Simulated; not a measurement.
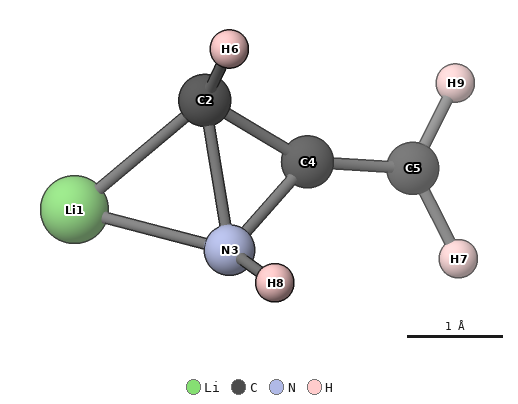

Figure 1. The input geometry (ball-and-stick view, seen at a tilt; atoms are numbered from 1 in the order of the input). Sticks mark near contacts.

**C3H4LiN: single-point calculation**

C3H4LiN, computed with RKS r2SCAN-D4/def2-TZVPP.

The geometry comes from this level: PBE0-D4/def2-TZVP.

**Input file**
```yaml
crystal:
  periodic: [false, false, false]
  atoms:
    - {symbol: Li, position_ang: [0.171010, -1.040558, 1.680111]}
    - {symbol: C, position_ang: [-0.019092, 0.589061, 0.673699]}
    - {symbol: N, position_ang: [0.633017, -0.662906, -0.077239]}
    - {symbol: C, position_ang: [-0.571803, -0.012091, -0.480324]}
    - {symbol: C, position_ang: [-1.444315, -0.152616, -1.467077]}
    - {symbol: H, position_ang: [0.491333, 1.537394, 0.502312]}
    - {symbol: H, position_ang: [-1.332260, -0.942569, -2.199685]}
    - {symbol: H, position_ang: [1.387396, -0.456268, -0.725348]}
    - {symbol: H, position_ang: [-2.282657, 0.525567, -1.561511]}
basis:
  gaussian: {orbitals: def2-TZVPP}
hamiltonian: {xc: r2scan, dispersion: d4}
```

Command:
```bash
dft run in.yaml --threads 2 --pin off --events-out ev --progress --plain --max-ram 4352MiB
```

**The program's output**
```
Functional definition: r2SCAN
  name "r2SCAN"
  cite "Furness, Kaplan, Ning, Perdew & Sun, J. Phys. Chem. Lett. 11, 8208 (2020) doi:10.1021/acs.jpclett.0c02405"
  cite "Furness, Kaplan, Ning, Perdew & Sun, J. Phys. Chem. Lett. 11, 9248 (2020) doi:10.1021/acs.jpclett.0c03077"
  parent r2scan
  parameter k0 = 0.174
  parameter k1 = 0.065
  parameter a1 = 4.9479
  exchange = r2scan_x(k0 = k0, k1 = k1, a1 = a1)
  correlation = r2scan_c
1076 factors; their error is unknown
mean field evaluation 1: about -4855.1840 eV, gradient 7.1e1 eV
mean field evaluation 2: about -4819.3891 eV, gradient 1.2e2 eV
mean field evaluation 4: about -4866.7158 eV, gradient 1.6e1 eV
mean field evaluation 8: about -4867.3930 eV, gradient 9.5e-2 eV
mean field evaluation 16: about -4867.3744 eV, gradient 1.3e-4 eV
mean field -4867.37437454 eV, -178.8727090394 hartree, gradient 3.5e-5 eV, S^2 0.000000; 0 other end points of the search recorded, 0 dependent functions left out
reference -4867.37438980 eV, -178.8727096003 hartree; 16, 16 occupied and 183, 183 virtual orbitals, 1076 factors
Total energy: -4867.41250317 eV, -178.8741102408 hartree
```

**Results in brief**

- outcome: converged
- total energy: −4867.4125 eV
- mean-field energy: −4867.3744 eV
- dispersion energy: −0.0381 eV
- SCF solution under orbital rotations: stable
- hardware: 2 threads of Arm Neoverse V2, 23 GiB of memory available, shared host
- wall time: 4.5 s (CPU time 8.6 s)
- peak memory: 0.22 GiB
